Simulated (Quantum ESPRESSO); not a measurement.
# BN: band edges against volume

How do the gap and the masses of BN follow its volume? The cell was relaxed beforehand at this level; its volume lies 1.5 % under that of the starting entry.

Main program and level: Quantum ESPRESSO 7.5; DFT PBEsol, scalar-relativistic, plane waves, GBRV ultrasoft pseudopotentials.

### Step 1. The structure

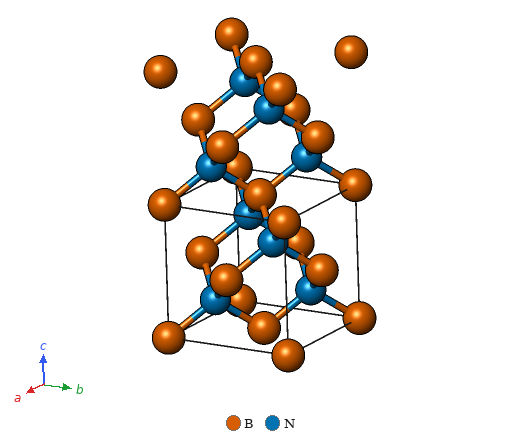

The cell as given, slightly off an axis (boron orange, nitrogen blue). 1×1×2 cells are drawn. This picture shows the conventional cell, with its axes. Bonds to atoms that aren't drawn are left out. Some periodic images of atoms are drawn too.

### Step 2. Ground state

The ground state of the cell from which the strained cells are made.

scf.in

```
&CONTROL
  calculation = 'scf'
  prefix      = 'x'
  outdir      = './tmp'
  pseudo_dir  = './pseudo'
  tprnfor     = .true.
  tstress     = .true.
/
&SYSTEM
  ibrav       = 0
  nat         = 2
  ntyp        = 2
  ecutwfc     = 45.0
  ecutrho     = 270.0
  occupations = 'fixed'
  nbnd        = 6
/
&ELECTRONS
  conv_thr         = 1.0d-12
  mixing_beta      = 0.7
  electron_maxstep = 100
/
ATOMIC_SPECIES
 B      10.8100  B.upf
 N      14.0070  N.upf
CELL_PARAMETERS angstrom
     0.000000000    1.803680610    1.803680610
     1.803680610    0.000000000    1.803680610
     1.803680610    1.803680610    0.000000000
ATOMIC_POSITIONS crystal
 B      0.000000000   0.000000000   0.000000000
 N      0.250000000   0.250000000   0.250000000
K_POINTS automatic
 8 8 8 0 0 0
```

On the command line:

```
$ OMP_NUM_THREADS=1 mpirun -n 3 pw.x -nk 3 -in scf.in > scf.out
```

Log:

```text
Program PWSCF v.7.5

     This program is part of the open-source Quantum ESPRESSO suite
     for quantum simulation of materials; please cite
         "P. Giannozzi et al., J. Phys.:Condens. Matter 21 395502 (2009);
         "P. Giannozzi et al., J. Phys.:Condens. Matter 29 465901 (2017);
         "P. Giannozzi et al., J. Chem. Phys. 152 154105 (2020);
     in publications or presentations arising from this work. More details at

     Message from routine setup:
[...]
Total force =     0.000000     Total SCF correction =     0.000000

     Computing stress (Cartesian axis) and pressure

          total   stress  (Ry/bohr**3)                   (kbar)     P=        0.23
[...]
0.00000000   0.00000159  -0.00000000            0.00        0.23       -0.00
  -0.00000000  -0.00000000   0.00000159           -0.00       -0.00        0.23

     Writing all to output data dir ./tmp/x.save/ :
     XML data file, charge density, pseudopotentials, collected wavefunctions

   JOB DONE.
[key lines of the parts left out:]
!    total energy              =     -26.64809740 Ry
convergence has been achieved in  11 iterations
```

Wall time 2.5 s (3 MPI ranks of Intel Xeon at 2.80GHz (Skylake/Cascade Lake), shared host); peak memory 0.08 GiB; 6.9 s of CPU time.

A gap read on the k-mesh alone can miss the band edges.

Numbers from this step:

* free energy: -362.5658 eV
* energy per atom: -181.2829 eV
* volume per atom: 5.868 Å³
* pressure: 0.02300 GPa
* gap on the ground-state mesh: 4.291 eV

At this level the gap is 4.29 eV on the k-mesh of the self-consistent run, which can miss the band edges.

### Step 3. Cell, V/V0 = 1

The unstrained member of the series.

Changes to scf.in since step 2:

```diff
@@ -14,7 +14,8 @@
   ecutrho     = 270.0
-  occupations = 'fixed'
-  nbnd        = 6
+  occupations = 'smearing'
+  smearing    = 'gaussian'
+  degauss     = 0.001
 /
 &ELECTRONS
-  conv_thr         = 1.0d-12
+  conv_thr         = 1.0d-10
   mixing_beta      = 0.7
```

Log:

```text
[banner, memory and clock lines left out]
Program PWSCF v.7.5

     Message from routine setup:
     using ibrav=0 with symmetry is DISCOURAGED, use correct ibrav instead

     G-vector sticks info

     bravais-lattice index     =            0
     lattice parameter (alat)  =       4.8203  a.u.
     unit-cell volume          =      79.1964 (a.u.)^3
     number of atoms/cell      =            2
     number of atomic types    =            2
[...]
Total force =     0.000000     Total SCF correction =     0.000000

     Computing stress (Cartesian axis) and pressure

          total   stress  (Ry/bohr**3)                   (kbar)     P=        0.23
   0.00000155   0.00000000   0.00000000            0.23        0.00        0.00
   0.00000000   0.00000155  -0.00000000            0.00        0.23       -0.00
  -0.00000000  -0.00000000   0.00000155           -0.00       -0.00        0.23

     XML data file, charge density, pseudopotentials, collected wavefunctions
[key lines of the parts left out:]
!    total energy              =     -26.64809740 Ry
the Fermi energy is    14.8955 ev
convergence has been achieved in   8 iterations
```

Wall time 2 s (3 MPI ranks); peak memory 0.08 GiB; 5.4 s of CPU time.

The pressure is 0.02 GPa.

The run ends at a pressure of 0.02 GPa.

### Step 4. Band edges, V/V0 = 1

Central differences along 13 directions give the curvature at each extremum. Two step lengths are used, which the caption names.

bands.in

```
&CONTROL
  verbosity = 'high'
  calculation = 'bands'
  prefix      = 'x'
  outdir      = './tmp'
  pseudo_dir  = './pseudo'
/
&SYSTEM
  nbnd = 12
  ibrav       = 0
  nat         = 2
  ntyp        = 2
  ecutwfc     = 45.0
  ecutrho     = 270.0
  occupations = 'smearing'
  smearing    = 'gaussian'
  degauss     = 0.001
/
&ELECTRONS
  diago_full_acc = .true.
  diago_thr_init = 1.0d-9
  conv_thr         = 1.0d-10
  mixing_beta      = 0.7
  electron_maxstep = 100
/
ATOMIC_SPECIES
 B      10.8100  B.upf
 N      14.0070  N.upf
CELL_PARAMETERS angstrom
     0.000000000    1.803680610    1.803680610
     1.803680610    0.000000000    1.803680610
     1.803680610    1.803680610    0.000000000
ATOMIC_POSITIONS crystal
 B      0.000000000   0.000000000   0.000000000
 N      0.250000000   0.250000000   0.250000000
K_POINTS crystal
 106
   0.000000000 -0.500000000 -0.500000000 1
   0.000000000 -0.488517413 -0.488517413 1
   0.011482587 -0.500000000 -0.488517413 1
   0.011482587 -0.488517413 -0.500000000 1
   0.008119415 -0.491880585 -0.483761169 1
  -0.008119415 -0.491880585 -0.500000000 1
   0.008119415 -0.483761169 -0.491880585 1
  -0.008119415 -0.500000000 -0.491880585 1
      [... 98 more points cut here ...]
```

On the command line:

```
$ OMP_NUM_THREADS=1 mpirun -n 3 pw.x -nk 3 -in bands.in > bands.out
```

Log:

```text
[banner, memory and clock lines left out]
Program PWSCF v.7.5

     Atomic positions and unit cell read from directory:
     ./tmp/x.save/

     Message from routine setup:
     using ibrav=0 with symmetry is DISCOURAGED, use correct ibrav instead

     G-vector sticks info

     bravais-lattice index     =            0
     lattice parameter (alat)  =       4.8203  a.u.
     unit-cell volume          =      79.1964 (a.u.)^3
     number of atoms/cell      =            2
     number of atomic types    =            2
     number of electrons       =         8.00
[...]
31.9690  38.5271  44.8104  44.8104

          k =-0.7071 0.0162-0.0000 (   398 PWs)   bands (ev):

    -3.3995   2.2253   6.2477   6.2502  15.5429  20.3723  29.2168  29.2290
    31.9692  38.5121  44.7501  44.7886

          k =-0.7071 0.0000 0.0162 (   398 PWs)   bands (ev):

    -3.3995   2.2253   6.2477   6.2502  15.5429  20.3723  29.2168  29.2290
    31.9692  38.5121  44.7501  44.7886

     [... levels at further points cut ...]
          k = 0.0070-0.0070-0.0070 (   411 PWs)   bands (ev):

    -9.0864  11.2166  11.2282  11.2282  20.0347  20.0349  20.0349  21.6367
    35.8509  38.7862  38.7862  39.4050

     XML data file, pseudopotentials, collected wavefunctions
```

The job ended after 3.2 s (3 MPI ranks; peak memory 0.08 GiB; 8.9 s of CPU time).

Principal masses from central differences at 0.008 and 0.03 1/Å; none where several bands meet, where no mass tensor could be fitted or where the gap at the point is too small for a parabola; 0.04 and 0.08 1/Å away from Γ, extrapolated to zero step, since the plane-wave count jumps with k. Band extrema:

```csv
band,point,k1,k2,k3,valleys in the zone,degeneracy,E - E_VBM (eV),direct gap there (eV),m1 (m_e),m2 (m_e),m3 (m_e),DOS mass of one valley (m_e),conductivity mass (m_e),non-parabolicity (1/eV)
conduction,X,0,-0.5,-0.5,3,1,4.291,9.264,0.295,0.295,0.894,0.427,0.379,-
valence,Γ,0,0,0,1,3,0,8.8,-,-,-,-,-,-
```

The gap is 4.291 eV.

### Step 5. Cell, V/V0 = 0.98

The volume is imposed; shape and ions relax where symmetry leaves them free.

The cell differs from the one that the last finished run ended in (a 2.551 → 2.534 Å, b 2.551 → 2.534 Å, c 2.551 → 2.534 Å).

Changes to scf.in since step 3:

```diff
@@ -27,5 +27,5 @@
 CELL_PARAMETERS angstrom
-     0.000000000    1.803680610    1.803680610
-     1.803680610    0.000000000    1.803680610
-     1.803680610    1.803680610    0.000000000
+     0.000000000    1.791575006    1.791575006
+     1.791575006    0.000000000    1.791575006
+     1.791575006    1.791575006    0.000000000
 ATOMIC_POSITIONS crystal
```

On the command line:

```
$ OMP_NUM_THREADS=1 mpirun -n 3 pw.x -nk 3 -in scf.in > scf.out
```

Log:

```text
[banner, memory and clock lines left out]
Program PWSCF v.7.5

     Message from routine setup:
     using ibrav=0 with symmetry is DISCOURAGED, use correct ibrav instead

     G-vector sticks info

     bravais-lattice index     =            0
     lattice parameter (alat)  =       4.7879  a.u.
     unit-cell volume          =      77.6125 (a.u.)^3
     number of atoms/cell      =            2
     number of atomic types    =            2
[...]
Total force =     0.000000     Total SCF correction =     0.000000

     Computing stress (Cartesian axis) and pressure

          total   stress  (Ry/bohr**3)                   (kbar)     P=       81.00
   0.00055066   0.00000000  -0.00000000           81.00        0.00       -0.00
   0.00000000   0.00055066   0.00000000            0.00       81.00        0.00
   0.00000000   0.00000000   0.00055066            0.00        0.00       81.00

     XML data file, charge density, pseudopotentials, collected wavefunctions
[key lines of the parts left out:]
!    total energy              =     -26.64765463 Ry
the Fermi energy is    15.3318 ev
convergence has been achieved in   8 iterations
```

Elapsed: 2.2 s, on 3 MPI ranks; peak memory 0.15 GiB.

The pressure is 8.10 GPa.

The run ends at a pressure of 8.10 GPa.

### Step 6. Band edges, V/V0 = 0.98

bands.in

```
&CONTROL
  verbosity = 'high'
  calculation = 'bands'
  prefix      = 'x'
  outdir      = './tmp'
  pseudo_dir  = './pseudo'
/
&SYSTEM
  nbnd = 12
  ibrav       = 0
  nat         = 2
  ntyp        = 2
  ecutwfc     = 45.0
  ecutrho     = 270.0
  occupations = 'smearing'
  smearing    = 'gaussian'
  degauss     = 0.001
/
&ELECTRONS
  diago_full_acc = .true.
  diago_thr_init = 1.0d-9
  conv_thr         = 1.0d-10
  mixing_beta      = 0.7
  electron_maxstep = 100
/
ATOMIC_SPECIES
 B      10.8100  B.upf
 N      14.0070  N.upf
CELL_PARAMETERS angstrom
     0.000000000    1.791575006    1.791575006
     1.791575006    0.000000000    1.791575006
     1.791575006    1.791575006    0.000000000
ATOMIC_POSITIONS crystal
 B      0.000000000   0.000000000   0.000000000
 N      0.250000000   0.250000000   0.250000000
K_POINTS crystal
 106
   0.000000000  0.500000000  0.500000000 1
   0.000000000  0.511405521  0.511405521 1
   0.011405521  0.500000000  0.511405521 1
   0.011405521  0.511405521  0.500000000 1
   0.008064921  0.508064921  0.516129842 1
  -0.008064921  0.508064921  0.500000000 1
   0.008064921  0.516129842  0.508064921 1
  -0.008064921  0.500000000  0.508064921 1
      [... 98 more points cut here ...]
```

On the command line:

```
$ OMP_NUM_THREADS=1 mpirun -n 3 pw.x -nk 3 -in bands.in > bands.out
```

Log:

```text
[banner, memory and clock lines left out]
Program PWSCF v.7.5

     Atomic positions and unit cell read from directory:
     ./tmp/x.save/

     Message from routine setup:
     using ibrav=0 with symmetry is DISCOURAGED, use correct ibrav instead

     G-vector sticks info

     bravais-lattice index     =            0
     lattice parameter (alat)  =       4.7879  a.u.
     unit-cell volume          =      77.6125 (a.u.)^3
     number of atoms/cell      =            2
     number of atomic types    =            2
     number of electrons       =         8.00
[...]
32.6489  39.2970  45.5058  45.5058

          k = 0.7071 0.0161-0.0000 (   388 PWs)   bands (ev):

    -3.1793   2.4196   6.4750   6.4776  15.8926  20.8122  29.8577  29.8701
    32.6487  39.2815  45.4450  45.4840

          k = 0.7071 0.0000 0.0161 (   388 PWs)   bands (ev):

    -3.1793   2.4196   6.4750   6.4776  15.8926  20.8122  29.8577  29.8701
    32.6487  39.2815  45.4450  45.4840

     [... levels at further points cut ...]
          k = 0.0070-0.0070-0.0070 (   411 PWs)   bands (ev):

    -8.9913  11.5453  11.5568  11.5568  20.4586  20.4586  20.4588  22.2935
    36.5586  39.3634  39.3634  39.9912

     XML data file, pseudopotentials, collected wavefunctions
```

Elapsed: 4.4 s, on 3 MPI ranks; peak memory 0.15 GiB; 12 s of CPU time.

Principal masses from central differences at 0.008 and 0.03 1/Å; none where several bands meet, where no mass tensor could be fitted or where the gap at the point is too small for a parabola; 0.04 and 0.08 1/Å away from Γ, extrapolated to zero step, since the plane-wave count jumps with k. Band extrema:

```csv
band,point,k1,k2,k3,valleys in the zone,degeneracy,E - E_VBM (eV),direct gap there (eV),m1 (m_e),m2 (m_e),m3 (m_e),DOS mass of one valley (m_e),conductivity mass (m_e),non-parabolicity (1/eV)
conduction,X,0,0.5,0.5,3,1,4.312,9.386,0.293,0.293,0.879,0.422,0.376,-
valence,Γ,0,0,0,1,3,0,8.895,-,-,-,-,-,-
```

The gap is 4.312 eV, +21 meV against the first member of the series.

### Step 7. Cell, V/V0 = 1.02

The cell differs from the one that the last finished run ended in (a 2.534 → 2.568 Å, b 2.534 → 2.568 Å, c 2.534 → 2.568 Å).

Changes to scf.in since step 5:

```diff
@@ -27,5 +27,5 @@
 CELL_PARAMETERS angstrom
-     0.000000000    1.791575006    1.791575006
-     1.791575006    0.000000000    1.791575006
-     1.791575006    1.791575006    0.000000000
+     0.000000000    1.815625863    1.815625863
+     1.815625863    0.000000000    1.815625863
+     1.815625863    1.815625863    0.000000000
 ATOMIC_POSITIONS crystal
```

On the command line:

```
$ OMP_NUM_THREADS=1 mpirun -n 3 pw.x -nk 3 -in scf.in > scf.out
```

Log:

```text
[banner, memory and clock lines left out]
Program PWSCF v.7.5

     Message from routine setup:
     using ibrav=0 with symmetry is DISCOURAGED, use correct ibrav instead

     G-vector sticks info

     bravais-lattice index     =            0
     lattice parameter (alat)  =       4.8522  a.u.
     unit-cell volume          =      80.7803 (a.u.)^3
     number of atoms/cell      =            2
     number of atomic types    =            2
[...]
Total force =     0.000000     Total SCF correction =     0.000000

     Computing stress (Cartesian axis) and pressure

          total   stress  (Ry/bohr**3)                   (kbar)     P=      -73.40
  -0.00049897  -0.00000000   0.00000000          -73.40       -0.00        0.00
  -0.00000000  -0.00049897  -0.00000000           -0.00      -73.40       -0.00
   0.00000000  -0.00000000  -0.00049897            0.00       -0.00      -73.40

     XML data file, charge density, pseudopotentials, collected wavefunctions
[key lines of the parts left out:]
!    total energy              =     -26.64771038 Ry
the Fermi energy is    14.4745 ev
convergence has been achieved in   8 iterations
```

Run time: 2.5 s. Hardware: 3 MPI ranks; peak memory 0.15 GiB.

The pressure is -7.34 GPa.

The run ends at a pressure of -7.34 GPa.

### Step 8. Band edges, V/V0 = 1.02

bands.in

```
&CONTROL
  verbosity = 'high'
  calculation = 'bands'
  prefix      = 'x'
  outdir      = './tmp'
  pseudo_dir  = './pseudo'
/
&SYSTEM
  nbnd = 12
  ibrav       = 0
  nat         = 2
  ntyp        = 2
  ecutwfc     = 45.0
  ecutrho     = 270.0
  occupations = 'smearing'
  smearing    = 'gaussian'
  degauss     = 0.001
/
&ELECTRONS
  diago_full_acc = .true.
  diago_thr_init = 1.0d-9
  conv_thr         = 1.0d-10
  mixing_beta      = 0.7
  electron_maxstep = 100
/
ATOMIC_SPECIES
 B      10.8100  B.upf
 N      14.0070  N.upf
CELL_PARAMETERS angstrom
     0.000000000    1.815625863    1.815625863
     1.815625863    0.000000000    1.815625863
     1.815625863    1.815625863    0.000000000
ATOMIC_POSITIONS crystal
 B      0.000000000   0.000000000   0.000000000
 N      0.250000000   0.250000000   0.250000000
K_POINTS crystal
 106
   0.000000000  0.500000000  0.500000000 1
   0.000000000  0.511558633  0.511558633 1
   0.011558633  0.500000000  0.511558633 1
   0.011558633  0.511558633  0.500000000 1
   0.008173188  0.508173188  0.516346376 1
  -0.008173188  0.508173188  0.500000000 1
   0.008173188  0.516346376  0.508173188 1
  -0.008173188  0.500000000  0.508173188 1
      [... 98 more points cut here ...]
```

On the command line:

```
$ OMP_NUM_THREADS=1 mpirun -n 3 pw.x -nk 3 -in bands.in > bands.out
```

Log:

```text
[banner, memory and clock lines left out]
Program PWSCF v.7.5

     Atomic positions and unit cell read from directory:
     ./tmp/x.save/

     Message from routine setup:
     using ibrav=0 with symmetry is DISCOURAGED, use correct ibrav instead

     G-vector sticks info

     bravais-lattice index     =            0
     lattice parameter (alat)  =       4.8522  a.u.
     unit-cell volume          =      80.7803 (a.u.)^3
     number of atoms/cell      =            2
     number of atomic types    =            2
     number of electrons       =         8.00
[...]
31.3153  37.7849  44.1383  44.1383

          k = 0.7071 0.0163-0.0000 (   412 PWs)   bands (ev):

    -3.6122   2.0378   6.0286   6.0309  15.2052  19.9460  28.5981  28.6103
    31.3156  37.7703  44.0785  44.1166

          k = 0.7071-0.0000 0.0163 (   412 PWs)   bands (ev):

    -3.6122   2.0378   6.0286   6.0309  15.2052  19.9460  28.5981  28.6103
    31.3156  37.7703  44.0785  44.1166

     [... levels at further points cut ...]
          k = 0.0071-0.0071-0.0071 (   411 PWs)   bands (ev):

    -9.1778  10.8999  10.9115  10.9115  19.6246  19.6252  19.6252  21.0022
    35.1664  38.2283  38.2283  38.8383

     XML data file, pseudopotentials, collected wavefunctions
```

Elapsed: 3.6 s, on 3 MPI ranks; peak memory 0.15 GiB; 10 s of CPU time.

Principal masses from central differences at 0.008 and 0.03 1/Å; none where several bands meet, where no mass tensor could be fitted or where the gap at the point is too small for a parabola; 0.04 and 0.08 1/Å away from Γ, extrapolated to zero step, since the plane-wave count jumps with k. Band extrema:

```csv
band,point,k1,k2,k3,valleys in the zone,degeneracy,E - E_VBM (eV),direct gap there (eV),m1 (m_e),m2 (m_e),m3 (m_e),DOS mass of one valley (m_e),conductivity mass (m_e),non-parabolicity (1/eV)
conduction,X,0,0.5,0.5,3,1,4.27,9.146,0.295,0.295,0.894,0.427,0.38,-
valence,Γ,0,0,0,1,3,0,8.707,-,-,-,-,-,-
```

The gap is 4.270 eV, -21 meV against the first member of the series.

### Step 9. Cell, V/V0 = 0.96

The cell differs from the one that the last finished run ended in (a 2.568 → 2.516 Å, b 2.568 → 2.516 Å, c 2.568 → 2.516 Å).

Changes to scf.in since step 7:

```diff
@@ -27,5 +27,5 @@
 CELL_PARAMETERS angstrom
-     0.000000000    1.815625863    1.815625863
-     1.815625863    0.000000000    1.815625863
-     1.815625863    1.815625863    0.000000000
+     0.000000000    1.779303559    1.779303559
+     1.779303559    0.000000000    1.779303559
+     1.779303559    1.779303559    0.000000000
 ATOMIC_POSITIONS crystal
```

On the command line:

```
$ OMP_NUM_THREADS=1 mpirun -n 3 pw.x -nk 3 -in scf.in > scf.out
```

Log:

```text
[banner, memory and clock lines left out]
Program PWSCF v.7.5

     Message from routine setup:
     using ibrav=0 with symmetry is DISCOURAGED, use correct ibrav instead

     G-vector sticks info

     bravais-lattice index     =            0
     lattice parameter (alat)  =       4.7551  a.u.
     unit-cell volume          =      76.0286 (a.u.)^3
     number of atoms/cell      =            2
     number of atomic types    =            2
[...]
Total force =     0.000000     Total SCF correction =     0.000000

     Computing stress (Cartesian axis) and pressure

          total   stress  (Ry/bohr**3)                   (kbar)     P=      169.67
   0.00115340   0.00000000   0.00000000          169.67        0.00        0.00
   0.00000000   0.00115340  -0.00000000            0.00      169.67       -0.00
   0.00000000   0.00000000   0.00115340            0.00        0.00      169.67

     XML data file, charge density, pseudopotentials, collected wavefunctions
[key lines of the parts left out:]
!    total energy              =     -26.64630111 Ry
the Fermi energy is    15.7842 ev
convergence has been achieved in   8 iterations
```

It took 2.4 s on 3 MPI ranks; peak memory 0.16 GiB; 6.3 s of CPU time.

The pressure is 16.97 GPa.

The run ends at a pressure of 16.97 GPa.

(Part 1 of 3 ends here.)

[Launcher and loader lines and one remark on files are left out of these logs.]

[Logs are printed without paths, hosts, clocks, repeated set-up lines and the standing remarks that a program may print on its own settings, such as how far it seeks lower states.]

[Hosts, paths, dates, database ids (printed as entryN), source tags and the programs' standing remarks are cut or masked in the printed files.]
